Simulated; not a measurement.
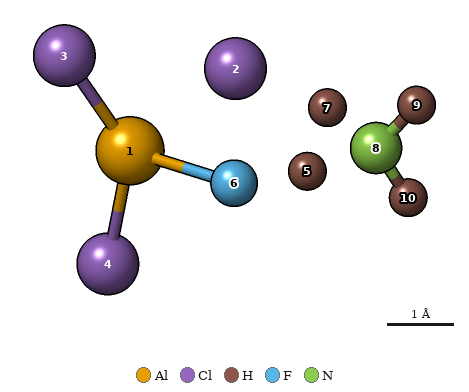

The starting structure (ball-and-stick view, seen at a tilt; atoms are numbered from 1 in the order of the input). Sticks mark near contacts.

## Geometry relaxation, with input and output: AlNH$_{4}$Cl$_{3}$F

AlNH$_{4}$Cl$_{3}$F, computed with RKS PBE0-D4/def2-SVP.

The input holds or restrains some coordinates. Forces given for the steps count only the free coordinates. Figures and captions count atoms from 1; the log counts them from 0 in places.

### Input
```yaml
crystal:
  periodic: [false, false, false]
  atoms:
    - {symbol: Al, position_ang: [-1.218400, 0.215000, -1.587700]}
    - {symbol: Cl, position_ang: [-0.707200, -1.912300, -0.178400]}
    - {symbol: Cl, position_ang: [-0.456200, -0.193000, -3.408700]}
    - {symbol: Cl, position_ang: [-2.902300, 0.940900, -0.742400]}
    - {symbol: H, position_ang: [0.778200, 0.800400, 0.415500]}
    - {symbol: F, position_ang: [0.294100, 1.287200, -0.577000]}
    - {symbol: H, position_ang: [0.364400, -1.028300, 0.895600]}
    - {symbol: N, position_ang: [1.083700, -0.033100, 1.410600]}
    - {symbol: H, position_ang: [2.052900, -0.303100, 1.464000]}
    - {symbol: H, position_ang: [0.710800, 0.226300, 2.308500]}
basis:
  gaussian: {orbitals: def2-SVP}
hamiltonian: {xc: pbe0, dispersion: d4}
relax: {f_tol: 0.04, max_steps: 150, escape_saddle: false, constraints: [{distance: [0, 5]}, {distance: [4, 7]}, {distance: [1, 6]}, {distance: [0, 1]}, {distance: [4, 5]}, {distance: [6, 7]}]}
```

Run on 8 threads of Arm Neoverse N1, 23 GiB of memory available, shared host.

Launched with:
```bash
dft run in.yaml --threads 8 --pin off --events-out ev --progress --plain --max-ram 19148MiB
```

### What the program printed
```
Functional definition: PBE0
  name "PBE0"
  cite "Adamo & Barone, J. Chem. Phys. 110, 6158 (1999) doi:10.1063/1.478522"
  cite "Perdew, Burke & Ernzerhof, Phys. Rev. Lett. 77, 3865 (1996) doi:10.1103/PhysRevLett.77.3865"
  parent pbe
  parameter a = 0.25
  parameter kappa = 0.804
  parameter beta = 0.06672455060314922
  exchange = (1 - a)*pbe_x(kappa = kappa, mu = beta*pi^2/3) + a*exact_x
  correlation = pbe_c(beta = beta)
1204 factors; integrals over basis functions are off by at most 4.9e-4 eV
mean field evaluation 1: about -48401.4039 eV, gradient 5.0e1 eV
mean field evaluation 2: about -48397.5692 eV, gradient 6.5e1 eV
mean field evaluation 4: about -48406.1054 eV, gradient 1.4e0 eV
mean field evaluation 8: about -48406.1312 eV, gradient 4.7e-2 eV
mean field -48406.13119034 eV, -1778.8925103908 hartree, gradient 7.7e-5 eV, S^2 0.000000; 0 other end points of the search recorded, 0 dependent functions left out
the calculation of the forces begins
reference -48406.13122019 eV, -1778.8925114876 hartree; 42, 42 occupied and 78, 78 virtual orbitals, 1204 factors
relax step   1: F+E_penalty+E_count = -48406.36254376 eV  Δ(F+E_penalty+E_count) = +0.000e0 eV  max|allowed force component| = 1.269e0 eV/Å  Δτ_max = 0.0000 Å  (25 SCF iters, accepted)
  distance Al 0 - F 5 held at 2.111583 Å   reaction = +2.8870e0 eV/Å
  distance H 4 - N 7 held at 1.333520 Å   reaction = +2.4937e0 eV/Å
  distance Cl 1 - H 6 held at 1.755921 Å   reaction = +2.3670e-1 eV/Å
  distance Al 0 - Cl 1 held at 2.602471 Å   reaction = +2.2829e0 eV/Å
  distance H 4 - F 5 held at 1.206807 Å   reaction = +6.1766e-1 eV/Å
  distance H 6 - N 7 held at 1.331556 Å   reaction = +3.5776e0 eV/Å
these checks for a lower state are left out or cut short: starts, cluster_reference, orbital_swaps, neighbouring_geometries, increment
1204 factors; integrals over basis functions are off by at most 5.1e-4 eV
mean field evaluation 16: about -48406.1115 eV, gradient 1.1e1 eV
mean field -48406.31271046 eV, -1778.8991811320 hartree, gradient 2.2e-5 eV, S^2 0.000000; 0 other end points of the search recorded, 0 dependent functions left out
the calculation of the forces begins
reference -48406.31274021 eV, -1778.8991822256 hartree; 42, 42 occupied and 78, 78 virtual orbitals, 1204 factors
relax step   2: F+E_penalty+E_count = -48406.53838861 eV  Δ(F+E_penalty+E_count) = -1.758e-1 eV  max|allowed force component| = 2.900e-1 eV/Å  Δτ_max = 0.1371 Å  (29 SCF iters, accepted)
  distance Al 0 - F 5 held at 2.111583 Å   reaction = +2.3952e0 eV/Å
  distance H 4 - N 7 held at 1.333520 Å   reaction = +2.1973e0 eV/Å
  distance Cl 1 - H 6 held at 1.755921 Å   reaction = +1.1986e-1 eV/Å
  distance Al 0 - Cl 1 held at 2.602471 Å   reaction = +1.8221e0 eV/Å
  distance H 4 - F 5 held at 1.206807 Å   reaction = +3.6142e-1 eV/Å
  distance H 6 - N 7 held at 1.331556 Å   reaction = +3.4115e0 eV/Å
these checks for a lower state are left out or cut short: starts, cluster_reference, orbital_swaps, neighbouring_geometries, increment
1204 factors; integrals over basis functions are off by at most 5.2e-4 eV
mean field -48406.32399836 eV, -1778.8995959550 hartree, gradient 2.2e-5 eV, S^2 0.000000; 0 other end points of the search recorded, 0 dependent functions left out
the calculation of the forces begins
reference -48406.32402834 eV, -1778.8995970565 hartree; 42, 42 occupied and 78, 78 virtual orbitals, 1204 factors
relax step   3: F+E_penalty+E_count = -48406.54940461 eV  Δ(F+E_penalty+E_count) = -1.102e-2 eV  max|allowed force component| = 6.804e-2 eV/Å  Δτ_max = 0.0617 Å  (30 SCF iters, accepted)
  distance Al 0 - F 5 held at 2.111583 Å   reaction = +2.4307e0 eV/Å
  distance H 4 - N 7 held at 1.333520 Å   reaction = +2.0843e0 eV/Å
  distance Cl 1 - H 6 held at 1.755921 Å   reaction = +6.0392e-2 eV/Å
  distance Al 0 - Cl 1 held at 2.602471 Å   reaction = +1.8569e0 eV/Å
  distance H 4 - F 5 held at 1.206807 Å   reaction = +3.0326e-1 eV/Å
  distance H 6 - N 7 held at 1.331556 Å   reaction = +3.3421e0 eV/Å
these checks for a lower state are left out or cut short: starts, cluster_reference, orbital_swaps, neighbouring_geometries, increment
1204 factors; integrals over basis functions are off by at most 5.2e-4 eV
mean field evaluation 32: about -48406.3248 eV, gradient 9.6e-4 eV
mean field -48406.32475146 eV, -1778.8996236306 hartree, gradient 1.0e-5 eV, S^2 0.000000; 0 other end points of the search recorded, 0 dependent functions left out
the calculation of the forces begins
reference -48406.32478144 eV, -1778.8996247326 hartree; 42, 42 occupied and 78, 78 virtual orbitals, 1204 factors
relax step   4: F+E_penalty+E_count = -48406.55033520 eV  Δ(F+E_penalty+E_count) = -9.306e-4 eV  max|allowed force component| = 2.269e-2 eV/Å  Δτ_max = 0.0118 Å  (24 SCF iters, accepted)
```

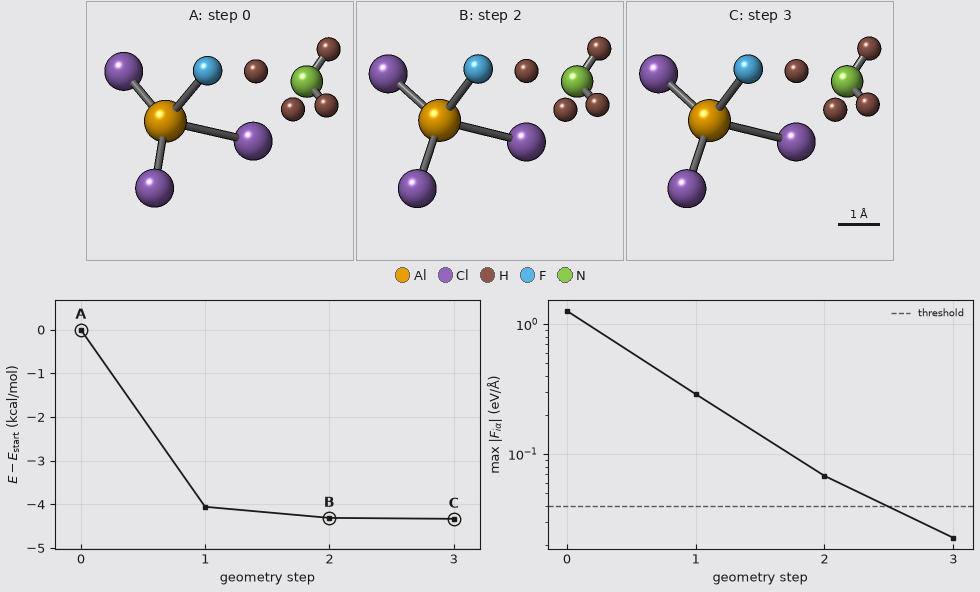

Frames of the restrained relaxation (ball-and-stick view, seen at a tilt) above the curves, on which the letters mark them (the first geometry is step 0 here and step 1 in the log).

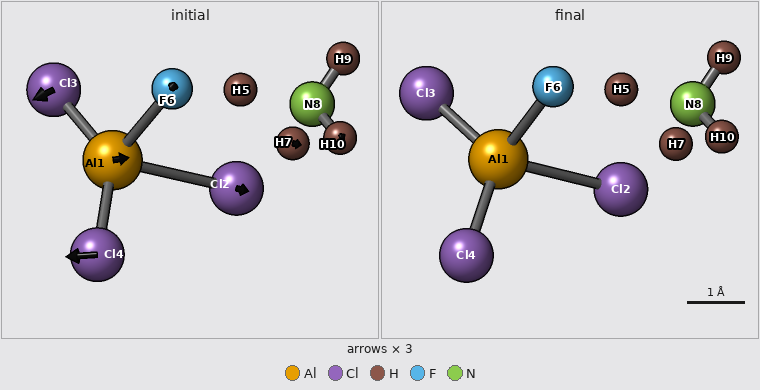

Before (left) and after (right) the restrained relaxation, at one scale (ball-and-stick view, seen at a tilt). The black arrows give the displacements, magnified 3 times. Over 3 geometry steps the energy falls by 4.33 kcal/mol. Largest force component: 1.3 eV/Å at the start, 0.023 eV/Å at the end. Cl4 moves most after the best rigid fit: 0.20 Å. Largest moves by element: Cl 0.20 Å, Al 0.10 Å, F 0.06 Å, H 0.06 Å, N 0.01 Å. Distances before and after: Al1–Cl3 2.016 → 2.077 Å, N8–H10 1.006 → 1.019 Å. Among the angles that change: Cl3–Al1–Cl4 140.0° → 125.3°, Cl2–Al1–Cl4 103.4° → 108.8°, Cl2–Al1–Cl3 104.4° → 109.4°. (Atoms are counted from 1 in the order of the input.)

```
  distance Al 0 - F 5 held at 2.111583 Å   reaction = +2.4550e0 eV/Å
  distance H 4 - N 7 held at 1.333520 Å   reaction = +2.0668e0 eV/Å
  distance Cl 1 - H 6 held at 1.755921 Å   reaction = +5.4830e-2 eV/Å
  distance Al 0 - Cl 1 held at 2.602471 Å   reaction = +1.8863e0 eV/Å
  distance H 4 - F 5 held at 1.206807 Å   reaction = +3.0131e-1 eV/Å
  distance H 6 - N 7 held at 1.331556 Å   reaction = +3.3133e0 eV/Å
1204 factors; integrals over basis functions are off by at most 5.2e-4 eV
mean field -48406.32475146 eV, -1778.8996236306 hartree, gradient 1.0e-5 eV, S^2 0.000000; 1 other end points of the search recorded, 0 dependent functions left out
the calculation of the forces begins
reference -48406.32478144 eV, -1778.8996247326 hartree; 42, 42 occupied and 78, 78 virtual orbitals, 1204 factors
Total energy: -48406.55036519 eV, -1778.9079147824 hartree
Atom 0 at    -1.162268     0.179109    -1.509242 Å, force     2.085135    -0.228428     2.110074 eV/Å
Atom 1 at    -0.691265    -1.970977    -0.120666 Å, force    -0.315913     1.582700    -0.970562 eV/Å
Atom 2 at    -0.567112    -0.124347    -3.476125 Å, force     0.009696    -0.002798    -0.011718 eV/Å
Atom 3 at    -2.991112     0.971211    -0.916062 Å, force    -0.011651     0.005101     0.004049 eV/Å
Atom 4 at     0.788125     0.802966     0.429060 Å, force     0.355811    -1.177253     1.272446 eV/Å
Atom 5 at     0.334148     1.326499    -0.558969 Å, force    -1.633554    -1.455294    -0.858165 eV/Å
Atom 6 at     0.378795    -1.066323     0.937554 Å, force     1.736623     2.502044     1.147662 eV/Å
Atom 7 at     1.090663    -0.045927     1.411977 Å, force    -2.248096    -1.223386    -2.712481 eV/Å
Atom 8 at     2.075344    -0.298587     1.471982 Å, force    -0.000742     0.003075     0.015231 eV/Å
Atom 9 at     0.744683     0.226375     2.330491 Å, force     0.022689    -0.005760     0.003464 eV/Å
Dipole moment:     0.576809     0.086100     0.749450 e Å
```

### Trajectory as extended XYZ (Å, eV, eV/Å), 4 frames, from step=1 to step=4
```
10
Properties=species:S:1:pos:R:3:forces:R:3 step=1 energy=-48406.36254
Al   -1.2184    0.2150   -1.5877    2.9976  -0.6573   3.2570
Cl   -0.7072   -1.9123   -0.1784   -0.3020   1.3430  -0.8600
Cl   -0.4562   -0.1930   -3.4087    0.2206  -0.0976  -1.2693
Cl   -2.9023    0.9409   -0.7424   -1.1746   0.5200   0.1843
H     0.7782    0.8004    0.4155    0.2647  -1.1908   1.2540
F     0.2941    1.2872   -0.5770   -1.4670  -1.1246  -0.9423
H     0.3644   -1.0283    0.8956    1.6759   2.3665   1.2105
N     1.0837   -0.0331    1.4106   -2.5882  -1.2020  -3.5077
H     2.0529   -0.3031    1.4640    0.4415  -0.0807   0.1553
H     0.7108    0.2263    2.3085   -0.0684   0.1236   0.5182
10
Properties=species:S:1:pos:R:3:forces:R:3 step=2 energy=-48406.53839
Al   -1.1567    0.1712   -1.4957    1.9038  -0.1297   1.9401
Cl   -0.6918   -1.9937   -0.1283   -0.3001   1.6594  -0.9551
Cl   -0.5241   -0.1428   -3.4652   -0.1343   0.0549   0.2314
Cl   -2.9830    0.9786   -0.8466    0.2900  -0.1423  -0.1590
H     0.7932    0.8152    0.4201    0.3357  -1.1870   1.2692
F     0.3408    1.3368   -0.5697   -1.6304  -1.4873  -0.8160
H     0.3658   -1.0492    0.9076    1.7671   2.4049   1.2487
N     1.0809   -0.0405    1.4015   -2.3637  -1.1725  -2.9748
H     2.0600   -0.3035    1.4662    0.0914  -0.0126   0.0784
H     0.7149    0.2278    2.3102    0.0404   0.0121   0.1372
10
Properties=species:S:1:pos:R:3:forces:R:3 step=3 energy=-48406.54940
Al   -1.1565    0.1744   -1.5097    2.0079  -0.1837   2.0781
Cl   -0.6908   -1.9739   -0.1165   -0.3115   1.5769  -0.9908
Cl   -0.5720   -0.1192   -3.4856   -0.0050  -0.0009   0.0680
Cl   -2.9865    0.9708   -0.9077    0.0634  -0.0319  -0.0242
H     0.7913    0.8062    0.4289    0.3332  -1.2052   1.2636
F     0.3374    1.3264   -0.5609   -1.6225  -1.4578  -0.8647
H     0.3804   -1.0690    0.9404    1.7239   2.5371   1.1280
N     1.0888   -0.0447    1.4116   -2.2564  -1.2443  -2.7414
H     2.0724   -0.2989    1.4729    0.0203   0.0116   0.0479
H     0.7355    0.2280    2.3266    0.0467  -0.0018   0.0355
10
Properties=species:S:1:pos:R:3:forces:R:3 step=4 energy=-48406.55033
Al   -1.1623    0.1791   -1.5092    2.0851  -0.2284   2.1101
Cl   -0.6913   -1.9710   -0.1207   -0.3159   1.5827  -0.9706
Cl   -0.5671   -0.1243   -3.4761    0.0097  -0.0028  -0.0117
Cl   -2.9911    0.9712   -0.9161   -0.0117   0.0051   0.0040
H     0.7881    0.8030    0.4291    0.3558  -1.1773   1.2724
F     0.3341    1.3265   -0.5590   -1.6336  -1.4553  -0.8582
H     0.3788   -1.0663    0.9376    1.7366   2.5020   1.1477
N     1.0907   -0.0459    1.4120   -2.2481  -1.2234  -2.7125
H     2.0753   -0.2986    1.4720   -0.0007   0.0031   0.0152
H     0.7447    0.2264    2.3305    0.0227  -0.0058   0.0035
```

### Key numbers

```tsv
quantity	value
outcome	converged under the restraints of the input
total energy	−48406.5504 eV
mean-field energy	−48406.3248 eV
dispersion energy	−0.2256 eV
SCF solution under orbital rotations	stable
largest force (length of the vector) at the end, held atoms and coordinates included	3.729 eV/Å
dipole moment	4.56 D
wall time	11 s (CPU time 67 s)
peak memory	0.32 GiB
```
